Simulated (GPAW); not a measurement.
**Monolayer GeS: surface electronic structure**

How far below the vacuum do the levels of monolayer GeS lie, and where along the normal do they sit?

Calculated with GPAW 26.7.0; DFT, PBEsol, PAW datasets of GPAW, plane waves, scalar-relativistic.

### Step 1. The starting structure

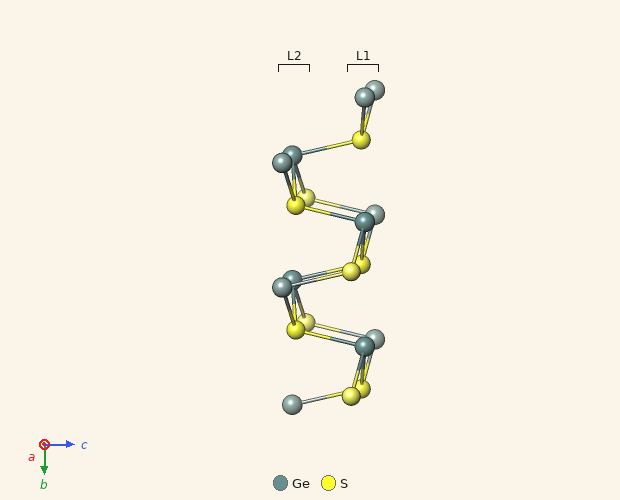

The cell as given, from the side, with the c axis across the page (germanium teal, sulfur yellow). 1×2×1 cells are drawn. Some periodic images of atoms are drawn too.

The cell holds 4 atoms: 2 Ge and 2 S. Its edges and angles: a = 3.646 Å, b = 4.299 Å, c = 17.681 Å, α = 90.0°, β = 90.0°, γ = 90.0°. It derives from GeS. How the cell was made: sheets cut from a layered crystal; 1 sheet. Regions: L1, 2 atoms (1 S and 1 Ge); L2, 2 atoms (1 Ge and 1 S). Vacuum lies along c.

Coordinates:

```cif
data_structure
_symmetry_space_group_name_H-M 'P 1'
_symmetry_Int_Tables_number 1
_cell_length_a 3.6460
_cell_length_b 4.2990
_cell_length_c 17.6810
_cell_angle_alpha 90.000
_cell_angle_beta 90.000
_cell_angle_gamma 90.000
_cell_volume 277.14
loop_
_atom_site_label
_atom_site_type_symbol
_atom_site_fract_x
_atom_site_fract_y
_atom_site_fract_z
_atom_site_occupancy
Ge1 Ge 0.75000 0.62770 0.57582 1
S2 S 0.25000 0.99770 0.55898 1
S3 S 0.75000 0.49770 0.44102 1
Ge4 Ge 0.25000 0.12770 0.42418 1
```

### Step 2. Relaxing the atoms

Levels and vacuum steps follow bond lengths, so the atoms are relaxed first.

run.py reads:

```python
import json
import numpy as np
from ase import Atoms
from ase.parallel import paropen
from gpaw import GPAW, PW, FermiDirac, Mixer, MixerDif, setup_paths
from ase.constraints import FixAtoms
from ase.optimize import BFGS

setup_paths.insert(0, '.')
atoms = Atoms(['Ge', 'S', 'S', 'Ge'],
              cell=[[3.646, 0.0, 0.0], [0.0, 4.299, 0.0], [0.0, 0.0, 17.68104]],
              scaled_positions=[[0.75, 0.6277, 0.575817], [0.25, 0.9977, 0.558982], [0.75, 0.4977, 0.441018], [0.25, 0.1277, 0.424183]],
              pbc=(True, True, True))
params = dict(mode=PW(420),
              xc='PBEsol',
              kpts={'size': (6, 6, 1), 'gamma': True},
              occupations=FermiDirac(0.02),
              nbands=-8,
              maxiter=200,
              txt='gs.txt',
              mixer=Mixer(0.05, 8, 80))
atoms.calc = calc = GPAW(**params)
opt = BFGS(atoms, trajectory='relax.traj', logfile='relax.log')
done = opt.run(fmax=0.03, steps=45)
atoms.get_potential_energy()
ef = calc.get_fermi_level()
nk, ns = len(calc.get_ibz_k_points()), calc.get_number_of_spins()
out = dict(free=atoms.get_potential_energy(force_consistent=True), ef=ef, nel=calc.get_number_of_electrons(), cell=atoms.cell[:], frac=atoms.get_scaled_positions(wrap=False),
           eig=[[calc.get_eigenvalues(k, s) for k in range(nk)] for s in range(ns)], forces=atoms.get_forces(apply_constraint=False), done=bool(done))
out['v'] = calc.get_electrostatic_potential().mean(axis=(0, 1))
with paropen('out.json', 'w') as f:
    json.dump(out, f, default=lambda a: a.tolist())
```

Run with:

```sh
> gpaw-setup -f PBEsol Ge > setup.log
> gpaw-setup -f PBEsol S > setup.log
> OMP_NUM_THREADS=1 mpirun -n 4 gpaw python run.py > run.log
```

Numbers of over 12 decimals in the logs are rounded to 6 here.

The program printed:

```text
__  _  _
 | _ |_)|_||  |
 |__||  | ||/\| - 26.7.0

units:  Angstrom and eV
cores:  4
OpenMP: True

Versions:

Paths:

Git-hashes:

OMP_NUM_THREADS: 1

Environment variables:
  GPAW_CPUPY:          False
  GPAW_DEBUG:          False
  GPAW_MPI_BACKEND:    cgpaw
  GPAW_MPI_OPTIONS:    None
  GPAW_NO_C_EXTENSION: False
  GPAW_NO_GPU_MPI:     False
  GPAW_TRACE:          False
  GPAW_USE_GPUS:       False

Input parameters:
  mode=PW(ecut=420.0),
  kpts=MonkhorstPack(size=(6, 6, 1), gamma=True),
  maxiter=200,
  mixer=Pulay(name='pulay', nmaxold=8, beta=0.05, weight=80, sigma=0.015, g_ss=None),
  nbands=-8,
  occupations=Occupations(name='fermi-dirac', width=0.02, fixmagmom=False),
  xc=XC(name='PBEsol')

Diagonalizing LCAO Hamiltonian
Converting LCAO to pw mode
    .--------.
   /|        |
  / |        |
 *  |        |
 |  |        |
 |  |        |
 |  |        |
 |  |        |
 |  |        |
 |  |        |
 |  | S   Ge |
 |  |        |
 |  |        |
 |  |        |
 |  |    S   |
 |  Ge       |
 |  |        |
 |  |        |
 |  |        |
 |  |        |
 |  |        |
 |  |        |
 |  .--------.
 | /        /
 |/        /
 *--------*

Atoms  # Å, Bohr magnetons
|   | symbol |        x |        y |         z |    initial magnetic moments |
|---|--------|----------|----------|-----------|-----------------------------|
| 0 |     Ge | 2.734500 | 2.698482 | 10.181043 | ( 0.0000,  0.0000,  0.0000) |
| 1 |      S | 0.911500 | 4.289112 |  9.883383 | ( 0.0000,  0.0000,  0.0000) |
| 2 |      S | 2.734500 | 2.139612 |  7.797657 | ( 0.0000,  0.0000,  0.0000) |
| 3 |     Ge | 0.911500 | 0.548982 |  7.499997 | ( 0.0000,  0.0000,  0.0000) |

Unit cell  # Å
| periodic |        x |        y |         z |   lengths |    angles |
|----------|----------|----------|-----------|-----------|-----------|
|      yes | 3.646000 | 0.000000 |  0.000000 |  3.646000 | 90.000000 |
|      yes | 0.000000 | 4.299000 |  0.000000 |  4.299000 | 90.000000 |
|      yes | 0.000000 | 0.000000 | 17.681040 | 17.681040 | 90.000000 |

Number of symmetries: 1
Symmetry operations  # r_c * U_cc + t_c -> r_c
|   | kind |            matrix            |
|---|------|------------------------------|
| 0 |  E   |  1, 0, 0,  0, 1, 0,  0, 0, 1 |

BZ-sampling:
  Number of BZ points: 36
  Number of IBZ points: 20

  Monkhorst-Pack size: [6, 6, 1]
  Monkhorst-Pack shift: [0.083333, 0.083333, 0.0]

K-points  # in reciprocal-cell coordinates
|     |                                coordinates |     weight |
|-----|--------------------------------------------|------------|
|   0 | (  0.00000000,   0.00000000,   0.00000000) | 0.02777778 |
|   1 | (  0.00000000,   0.16666667,   0.00000000) | 0.05555556 |
|   2 | (  0.00000000,   0.33333333,   0.00000000) | 0.05555556 |
|   3 | (  0.00000000,   0.50000000,   0.00000000) | 0.02777778 |
|   4 | (  0.16666667,  -0.33333333,   0.00000000) | 0.05555556 |
|   5 | (  0.16666667,  -0.16666667,   0.00000000) | 0.05555556 |
|   6 | (  0.16666667,   0.00000000,   0.00000000) | 0.05555556 |
|   7 | (  0.16666667,   0.16666667,   0.00000000) | 0.05555556 |
|   8 | (  0.16666667,   0.33333333,   0.00000000) | 0.05555556 |
|   9 | (  0.16666667,   0.50000000,   0.00000000) | 0.05555556 |
| ... |                                            |            |
|  19 | (  0.50000000,   0.50000000,   0.00000000) | 0.02777778 |

Plane wave coefficients: 5450
Cutoff: 420.0 eV

Spin-components: 1 (collinear spins)
Bands:           18
Projectors:      20
Spin-degeneracy: 2
Datatype:        complex128

  Storage: CPU
  Wave functions: 31_248_000 bytes (7_812_000 per core)
  Projectors: 39_928_000 bytes (9_982_000 per core)

Parallelization:
  kpt:    4
  domain: 1
  band:   1

Density:
  Valence electrons: 20.0
  Components: 1
  Grid points: [18 21 84]
  Charge: 0.0  # |e|

Potential:
  Grid points: [18 21 84]

species:
  Ge:
    name:    Germanium
    Z:       32.0
    valence: 4
    core:    28
    charge:  0.0  # [|e|]
    compensation charges:
      type: gauss
      rc: 0.32  # [Å]
      lmax: 2
    cutoffs:
      filter: 1.77  # [Å]
      core: 3.42  # [Å]
    projectors
    | kind |    occ | energy [eV] | rcut [Å] |
    |------|--------|-------------|----------|
    |   4s |  2.000 |     -11.738 |    1.005 |
    |   4p |  2.000 |      -3.898 |    1.005 |
    |    s |        |      15.473 |    1.005 |
    |    p |        |      23.314 |    1.005 |
    |    d |        |       0.000 |    1.005 |

    Using partial waves for Ge as LCAO basis

  S:
    name:    Sulfur
    Z:       16.0
    valence: 6
    core:    10
    charge:  0.0  # [|e|]
    compensation charges:
      type: gauss
      rc: 0.24  # [Å]
      lmax: 2
    cutoffs:
      filter: 1.77  # [Å]
      core: 1.66  # [Å]
    projectors
    | kind |    occ | energy [eV] | rcut [Å] |
    |------|--------|-------------|----------|
    |   3s |  2.000 |     -17.192 |    0.974 |
    |   3p |  4.000 |      -6.978 |    0.979 |
    |    s |        |      10.020 |    0.974 |
    |    p |        |      20.234 |    0.979 |
    |    d |        |       0.000 |    0.900 |

    Using partial waves for S as LCAO basis

Reference energy: -135791.918536  # eV

eigensolver:
  PPCG
  Converge bands: occupied
  niter=2

density mixing:
  Pulay-Mixer
  Linear mixing parameters: 0.05
  Old densities: 8
  Fourier metric: weight=80, sigma=0.015

occupation numbers:
  Fermi-Dirac:
    width: 0.0200  # eV

poisson solver:
  ecut: 3360.0  # eV

xc functional:
  name: PBEsol with 2 nearest neighbor stencil

Initialization done in: 0.657 s

convergence criteria:
- Maximum [total energy] change in last 3 cyles: 0.0005 eV / valence electron
- Maximum integral of absolute [dens]ity change: 0.0001 electrons / valence electron
- Maximum integral of absolute [eigenst]ate change: 4e-08 eV^2 / valence electron
maximum number of iterations: 200

SCF iterations
|iter     |     time |      energy | eigst |  dens |
|---------|----------|-------------|-------|-------|
|iter:   1|       0s |  -19.783588 | -0.24 |       |
|iter:   2|       1s |  -19.712220 | -1.74 | -0.98 |
|iter:   3|       1s |  -19.426997 | -2.03 | -1.03 |
|iter:   4|       2s |  -19.419565 | -3.19 | -1.31 |
|iter:   5|       3s |  -19.397399 | -2.85 | -1.37 |
|iter:   6|       3s |  -19.406403 | -3.11 | -1.97 |
|iter:   7|       4s |  -19.394500 | -3.23 | -1.89 |
|iter:   8|       5s |  -19.394559 | -4.79 | -2.53 |
|iter:   9|       6s |  -19.394480c| -4.64 | -2.50 |
|iter:  10|       6s |  -19.394271c| -4.85 | -2.75 |
|iter:  11|       7s |  -19.394275c| -6.25 | -3.34 |
[...]
SCF loop duration: 5.812 s (0.646 s/step)
Energy contributions relative to reference atoms: (reference = -135791.918536)

Energy contributions:
  Kinetic:          24.283541
  Coulomb:         -25.182658
  Zero:              0.079776
  External:          0.000000
  Xc:              -18.608847
  Entropy:          -0.000000
  Spinorbit:         0.000000
  ----------------------------
  Free energy:     -19.428189
  Extrapolated:    -19.428189

dipole moment: (0.000357, -18.643325, 0.001758)  # |e|*Ang

Fermi level: -0.695
Eigenvalues  # (at kpt = [0.000, 0.000, 0.000])
| band index |      eig [eV] | occ [0-2] |
|------------|---------------|-----------|
[...]
|        ... |               |           |
[...]
Gap: 1.573 eV
Transition (v -> c):
  (s=0, k=2, n=9, [0.00, 0.33, 0.00]) -> (s=0, k=12, n=10, [0.33, 0.00, 0.00])
Direct/indirect transitions are different
Direct gap: 1.875 eV
Transition at: (s=0, k=0, n=9, [0.00, 0.00, 0.00])

Forces  # eV/Ang
|        x |        y |        z |
|----------|----------|----------|
[...]
Force computation time: 0.089  # s
    .--------.
   /|        |
  / |        |
 *  |        |
[...]
|  |     Ge |
[...]
| S|        |
 |  |    S   |
 |  Ge       |
[...]
|  .--------.
 | /        /
 |/        /
 *--------*

Atoms  # Å, Bohr magnetons
|   | symbol |        x |        y |         z |    initial magnetic moments |
|---|--------|----------|----------|-----------|-----------------------------|
| 0 |     Ge | 2.734500 | 2.663503 | 10.085167 | ( 0.0000,  0.0000,  0.0000) |
| 1 |      S | 0.911500 | 4.324688 |  9.934636 | ( 0.0000,  0.0000,  0.0000) |
| 2 |      S | 2.734500 | 2.175178 |  7.747076 | ( 0.0000,  0.0000,  0.0000) |
| 3 |     Ge | 0.911500 | 0.513984 |  7.596491 | ( 0.0000,  0.0000,  0.0000) |

Unit cell  # Å
| periodic |        x |        y |         z |   lengths |    angles |
|----------|----------|----------|-----------|-----------|-----------|
|      yes | 3.646000 | 0.000000 |  0.000000 |  3.646000 | 90.000000 |
|      yes | 0.000000 | 4.299000 |  0.000000 |  4.299000 | 90.000000 |
|      yes | 0.000000 | 0.000000 | 17.681040 | 17.681040 | 90.000000 |

Initialization done in: 0.170 s

convergence criteria:
- Maximum [total energy] change in last 3 cyles: 0.0005 eV / valence electron
- Maximum integral of absolute [dens]ity change: 0.0001 electrons / valence electron
- Maximum integral of absolute [eigenst]ate change: 4e-08 eV^2 / valence electron
maximum number of iterations: 200

SCF iterations
|iter     |     time |      energy | eigst |  dens |
|---------|----------|-------------|-------|-------|
|iter:   1|      62s |  -19.428510c| -3.75 |       |
[...]
|iter:   4|      64s |  -19.428389c| -6.86 | -3.46 |
|iter:   5|      64s |  -19.428384c| -6.58 | -3.48 |
|iter:   6|      65s |  -19.428383c| -7.17 | -3.87 |
|iter:   7|      66s |  -19.428383c| -7.52c| -4.09c|

Converged in 7 steps
SCF loop duration: 4.219 s (0.603 s/step)
Energy contributions relative to reference atoms: (reference = -135791.918536)

Energy contributions:
  Kinetic:          24.365019
  Coulomb:         -25.251353
  Zero:              0.079798
  External:          0.000000
  Xc:              -18.621848
  Entropy:          -0.000000
  Spinorbit:         0.000000
  ----------------------------
  Free energy:     -19.428383
  Extrapolated:    -19.428383

dipole moment: (0.000496, -18.634770, 0.002383)  # |e|*Ang

Fermi level: -0.715
Eigenvalues  # (at kpt = [0.000, 0.000, 0.000])
| band index |      eig [eV] | occ [0-2] |
|------------|---------------|-----------|
[...]
|        ... |               |           |
[...]
Gap: 1.559 eV
Transition (v -> c):
  (s=0, k=2, n=9, [0.00, 0.33, 0.00]) -> (s=0, k=12, n=10, [0.33, 0.00, 0.00])
Direct/indirect transitions are different
Direct gap: 1.915 eV
Transition at: (s=0, k=0, n=9, [0.00, 0.00, 0.00])

Forces  # eV/Ang
|        x |        y |        z |
|----------|----------|----------|
| -0.00000 |  0.02988 | -0.01030 |  # Ge   0
|  0.00000 | -0.03088 |  0.01303 |  # S    1
|  0.00000 | -0.03096 | -0.01308 |  # S    2
| -0.00000 |  0.02992 |  0.01142 |  # Ge   3

Force computation time: 0.091  # s
    .--------.
   /|        |
  / |        |
 *  |        |
[...]
|  |        |
 |  |     Ge |
 |  |        |
 | S|        |
 |  |    S   |
 |  Ge       |
 |  |        |
 |  |        |
 |  |        |
 |  |        |
 |  |        |
 |  |        |
 |  .--------.
 | /        /
 |/        /
 *--------*

Atoms  # Å, Bohr magnetons
|   | symbol |        x |        y |         z |    initial magnetic moments |
|---|--------|----------|----------|-----------|-----------------------------|
| 0 |     Ge | 2.734500 | 2.662784 | 10.079881 | ( 0.0000,  0.0000,  0.0000) |
| 1 |      S | 0.911500 | 4.325441 |  9.941395 | ( 0.0000,  0.0000,  0.0000) |
| 2 |      S | 2.734500 | 2.175927 |  7.740360 | ( 0.0000,  0.0000,  0.0000) |
| 3 |     Ge | 0.911500 | 0.513265 |  7.601848 | ( 0.0000,  0.0000,  0.0000) |

Unit cell  # Å
| periodic |        x |        y |         z |   lengths |    angles |
|----------|----------|----------|-----------|-----------|-----------|
|      yes | 3.646000 | 0.000000 |  0.000000 |  3.646000 | 90.000000 |
|      yes | 0.000000 | 4.299000 |  0.000000 |  4.299000 | 90.000000 |
|      yes | 0.000000 | 0.000000 | 17.681040 | 17.681040 | 90.000000 |

Initialization done in: 0.170 s

convergence criteria:
- Maximum [total energy] change in last 3 cyles: 0.0005 eV / valence electron
- Maximum integral of absolute [dens]ity change: 0.0001 electrons / valence electron
- Maximum integral of absolute [eigenst]ate change: 4e-08 eV^2 / valence electron
maximum number of iterations: 200

SCF iterations
|iter     |     time |      energy | eigst |  dens |
|---------|----------|-------------|-------|-------|
|iter:   1|      66s |  -19.428749c| -3.71 |       |
|iter:   2|      67s |  -19.428665c| -5.33 | -2.77 |
|iter:   3|      68s |  -19.428429c| -4.85 | -2.84 |
|iter:   4|      68s |  -19.428429c| -6.49 | -3.38 |
|iter:   5|      69s |  -19.428418c| -6.56 | -3.40 |
|iter:   6|      70s |  -19.428417c| -6.87 | -3.76 |
|iter:   7|      70s |  -19.428416c| -7.63c| -4.00 |
|iter:   8|      71s |  -19.428416c| -7.54c| -4.11c|

Converged in 8 steps
SCF loop duration: 4.892 s (0.612 s/step)
Energy contributions relative to reference atoms: (reference = -135791.918536)

Energy contributions:
  Kinetic:          24.318610
  Coulomb:         -25.217082
  Zero:              0.080154
  External:          0.000000
  Xc:              -18.610098
  Entropy:          -0.000000
  Spinorbit:         0.000000
  ----------------------------
  Free energy:     -19.428416
  Extrapolated:    -19.428416

dipole moment: (0.000459, -18.633057, 0.002225)  # |e|*Ang

Fermi level: -0.735
Eigenvalues  # (at kpt = [0.000, 0.000, 0.000])
| band index |      eig [eV] | occ [0-2] |
|------------|---------------|-----------|
[...]
|        ... |               |           |
[...]
|         10 |        -0.086 |     0.000 |
|         11 |         0.977 |     0.000 |
|         12 |         1.816 |     0.000 |
|         13 |         2.554 |     0.000 |
|         14 |         2.677 |     0.000 |
|         15 |         3.320 |     0.000 |
|         16 |         3.476 |     0.000 |
|         17 |         4.560 |     0.000 |

Gap: 1.553 eV
Transition (v -> c):
  (s=0, k=2, n=9, [0.00, 0.33, 0.00]) -> (s=0, k=12, n=10, [0.33, 0.00, 0.00])
Direct/indirect transitions are different
Direct gap: 1.950 eV
Transition at: (s=0, k=0, n=9, [0.00, 0.00, 0.00])

Forces  # eV/Ang
|        x |        y |        z |
|----------|----------|----------|
| -0.00000 |  0.02271 | -0.00540 |  # Ge   0
|  0.00000 | -0.02444 |  0.00280 |  # S    1
|  0.00000 | -0.02449 | -0.00299 |  # S    2
| -0.00000 |  0.02278 |  0.00566 |  # Ge   3

Force computation time: 0.091  # s
```

Run time: 73 s. Hardware: 4 MPI ranks of Arm Neoverse V2, shared host.

Relaxation path:

| step | energy less that of the first step (eV) | largest force (eV/Å) |
| --- | --- | --- |
| 1 | 0.0000 | 0.3670 |
| 2 | -0.0050 | 0.3305 |
| 3 | -0.0200 | 0.2147 |
| 4 | -0.0223 | 0.1087 |
| 5 | -0.0228 | 0.1043 |
| 6 | 0.0375 | 0.5808 |
| 7 | -0.0296 | 0.1467 |
| 8 | -0.0305 | 0.1338 |
| 9 | -0.0339 | 0.0432 |
| 10 | -0.0341 | 0.0336 |
| 11 | -0.0341 | 0.0247 |

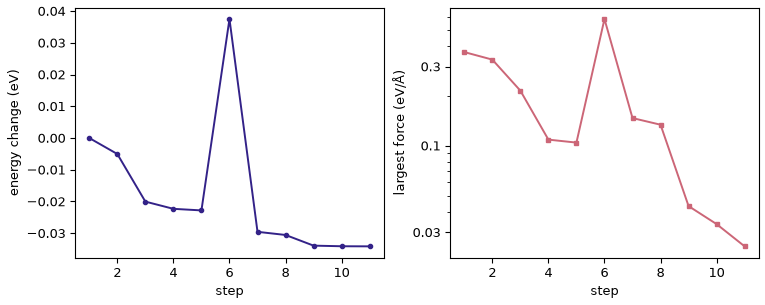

Energy and largest force along the relaxation.

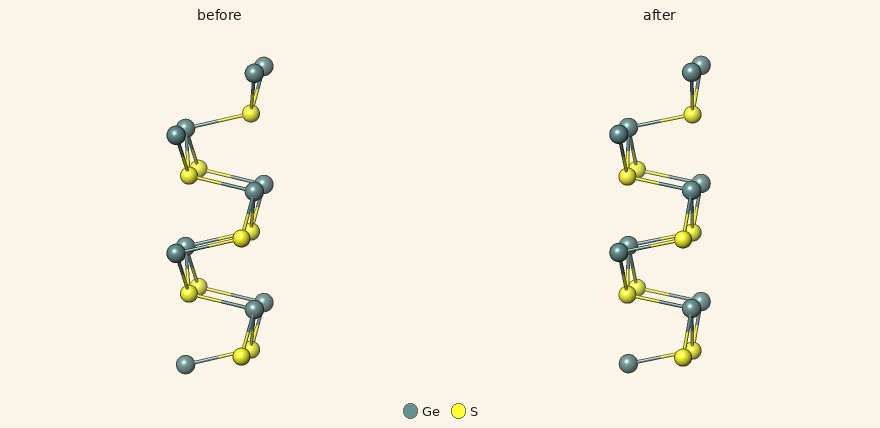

Before and after, at one scale.

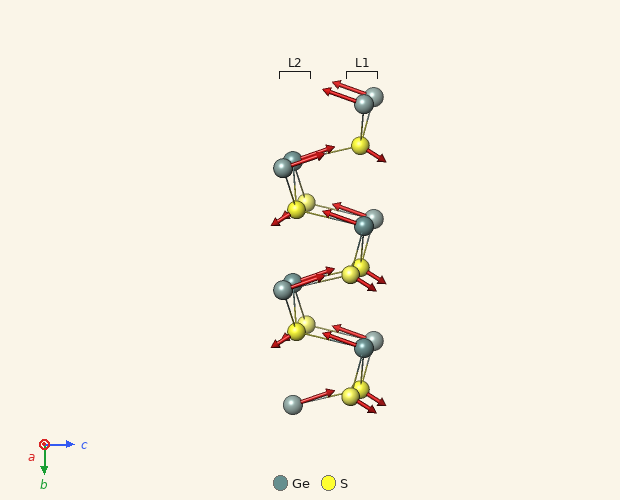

Displacements in the relaxation, exaggerated; the longest in the cell stands for 0.11 Å. 1×2×1 cells are drawn. Some periodic images of atoms are drawn too.

The atoms that moved most (Å):

| atom | dx | dy | dz | length |
| --- | --- | --- | --- | --- |
| Ge4 | 0.000 | -0.036 | 0.102 | 0.108 |
| Ge1 | 0.000 | -0.036 | -0.101 | 0.107 |
| S2 | 0.000 | 0.036 | 0.058 | 0.068 |
| S3 | 0.000 | 0.036 | -0.057 | 0.068 |

The relaxed structure:

```xyz
4
Lattice="3.6460 0.0000 0.0000 0.0000 4.2990 0.0000 0.0000 0.0000 17.6810" Properties=species:S:1:pos:R:3
Ge    2.7345    2.6628   10.0799
S     0.9115    4.3254    9.9414
S     2.7345    2.1759    7.7404
Ge    0.9115    0.5133    7.6018
```

A gap read on the k-mesh alone can miss the band edges.

Numbers from this step:

* free energy: -19.43 eV
* Fermi energy: -0.7346 eV
* gap on the k-mesh: 1.553 eV
* ionisation potential, upper face: 4.965 eV
* upper vacuum level less the lowest empty level (Kohn–Sham affinity): 3.412 eV
* ionisation potential, lower face: 4.965 eV

The relaxation ends 8.5 meV an atom lower, with a reported largest force of 0.025 eV/Å.

(Continued in part 2 of 2.)

[Logs are printed without paths, hosts, clocks, repeated set-up lines and the standing remarks that a program may print on its own settings, such as how far it seeks lower states.]

[Hosts, paths, dates, database ids (printed as entryN), source tags and the programs' standing remarks are cut or masked in the printed files.]

[Maps of the electrostatic potential energy from the unnamed code leave out the sawtooth potential of an applied field or a dipole correction, so their vacuum need not be flat; work functions include it.]
